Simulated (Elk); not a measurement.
# NaF: ε₂ on two meshes of k-points

Villiaumite (NaF) in the cubic space group Fm3̄m, with a = 4.640 Å. Two runs with PBE in Elk differ in the mesh of k-points alone. The plot shows ε₂, with Lorentzian lines of 0.30 eV full width.

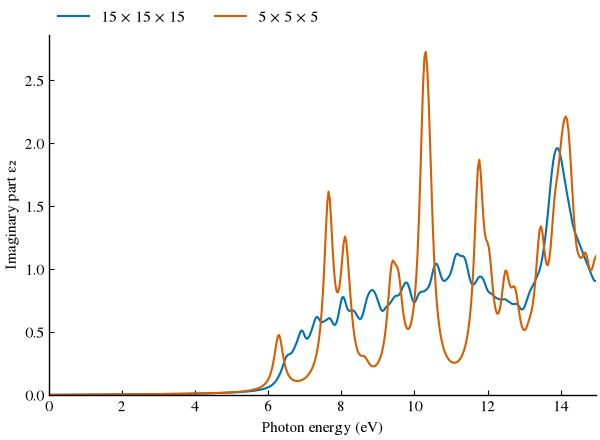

The two curves differ by up to 69 % of the tallest peak. The coarse mesh has peaks at 6.3, 7.7, 8.1 and 10.3 eV where the fine one gives less than two thirds of the height. With few points each transition shows as a line of its own, so such peaks belong largely to the sampling, not to the crystal. The dielectric constant ε∞ is less sensitive: 1.85 on both meshes.

Unless a measurement is named, the values are calculated.

Wall times in the study that this comes from, which may hold more runs than are used here (Elk, PBE, LAPW, NaF, 2 atoms), all on 4 threads of Arm Neoverse V2, shared host:

| run | k-mesh | wall time |
| --- | --- | --- |
| SCF | 5×5×5 | 2.2 s |
| independent-particle spectrum | 5×5×5 | 0.2 s |
| SCF | 15×15×15 | 6.3 s |
| independent-particle spectrum | 15×15×15 | 2.6 s |

Each time is that of one step. Some steps read the files of earlier runs, which need not all be listed here.
